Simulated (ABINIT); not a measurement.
Two runs on H6PbCNCl3 (Pm).

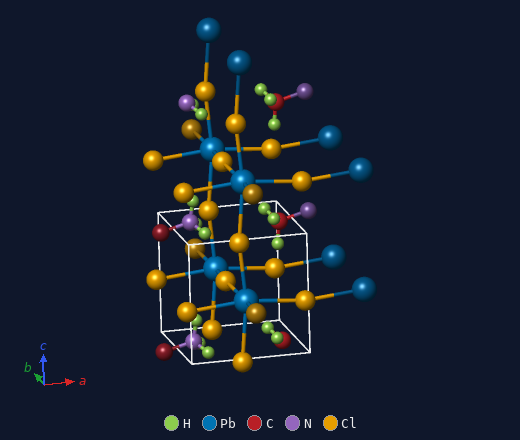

The structure (hydrogen green, lead blue, carbon red, nitrogen purple, chlorine orange). 1×1×2 cells are drawn. Some periodic images of atoms are drawn too.

The structure is monoclinic, space group Pm (No. 6). Conventional cell: a = 5.753 Å, b = 5.765 Å, c = 5.855 Å, α = 90.00°, β = 90.03°, γ = 90.00°. Nearest to H lie 1 C at 1.09 Å. H has 1 C at 1.09 Å nearest. Nearest to H lie 1 N at 1.04 Å. H has 1 N at 1.04 Å nearest. Pb has 6 Cl at 2.88 to 2.99 Å nearest. C has 3 H at 1.09 Å and 1 N at 1.49 Å nearest. Farther neighbours and most contacts between anions are not listed.

```cif
data_structure
_symmetry_space_group_name_H-M 'P 1'
_symmetry_Int_Tables_number 1
_cell_length_a 5.7528
_cell_length_b 5.7647
_cell_length_c 5.8552
_cell_angle_alpha 90.000
_cell_angle_beta 90.025
_cell_angle_gamma 90.000
_cell_volume 194.18
loop_
_atom_site_label
_atom_site_type_symbol
_atom_site_fract_x
_atom_site_fract_y
_atom_site_fract_z
_atom_site_occupancy
H1 H 0.87948 0.50000 0.79042 1
H2 H 0.81325 0.34407 0.04739 1
H3 H 0.81325 0.65593 0.04739 1
H4 H 0.22966 0.35432 0.97854 1
H5 H 0.22966 0.64568 0.97854 1
H6 H 0.17096 0.50000 0.21641 1
Pb7 Pb 0.47399 0.00000 0.48387 1
C8 C 0.89427 0.50000 0.97685 1
N9 N 0.14493 0.50000 0.04073 1
Cl10 Cl 0.42789 0.00000 0.97556 1
Cl11 Cl 0.42919 0.50000 0.52004 1
Cl12 Cl 0.97183 0.00000 0.43966 1
```

The cell and positions are those that the Materials Project relaxed with its own functionals (PBE, PBE+U or r2SCAN), kept fixed. Spin-orbit coupling is left out unless a run names it.

The first (ABINIT, G0W0 on PBEsol, norm-conserving files, 2×2×2 mesh, 167 bands, screening to 103.4 eV, Godby-Needs plasmon pole) moved the gap on the mesh from 2.46 eV to 4.08 eV.

What gap does the second give (ABINIT, evGW0 on PBEsol, norm-conserving files, 2×2×2 mesh, 167 bands, screening to 103.4 eV, Godby-Needs plasmon pole, carried to self-consistency)?

4.30 eV, that is +0.22 eV from the first. Updating the levels in G widens the gap a little.

The 2×2×2 mesh is coarse for this cell, which bears on the long-range parts of exchange and screening.

Where an edge is built on 6p states of lead, bismuth or thallium, scalar-relativistic gaps usually stand too wide, by a few tenths to over one eV.

Wall times in the study that this comes from, which may hold more runs than are used here (ABINIT, PBEsol, H6PbCNCl3, 12 atoms, cutoff 37 Ha), all on 8 MPI ranks of AMD EPYC 7B13 (Zen 3), shared host:

| run | k-mesh | bands | screening cutoff | frequencies | runs | wall time |
| --- | --- | --- | --- | --- | --- | --- |
| SCF | 4×4×4 | – | – | – | 1 | 2.2 min |
| states at fixed density | 2×2×2 | 183 | – | – | 1 | 3.2 min |
| screening | 2×2×2 | 167 | 3.8 Ha | plasmon pole | 1 | 92 s |
| G0W0 self-energy | 2×2×2 | 167 | 3.8 Ha | plasmon pole | 1 | 21 s |
| evGW0 self-energy, one cycle | 2×2×2 | 167 | 3.8 Ha | plasmon pole | 4 | 5.4 min each |

Each time is that of one step. Some steps read the files of earlier runs, which need not all be listed here.

[Paths, hosts, dates, memory and timing lines, banners, echoed tables and standing remarks are left out of the program output.]

[Logs are printed without paths, hosts, clocks, repeated set-up lines and the standing remarks that a program may print on its own settings, such as how far it seeks lower states.]

[Runs of the session that timed out or met a known fault of the program may be left out.]

[Hosts, paths, dates, database ids (printed as entryN), source tags and the programs' standing remarks are cut or masked in the printed files.]

[G0W0 gaps are taken among the corrected bands and points alone; a level outside them can change the order at an edge.]

[Where the unnamed code stands beside ABINIT at settings called matched, ABINIT's density can come from a denser mesh and the files from another edition; pairs whose starting gaps differed by over 0.03 eV were left out, so agreement reads better than it is.]
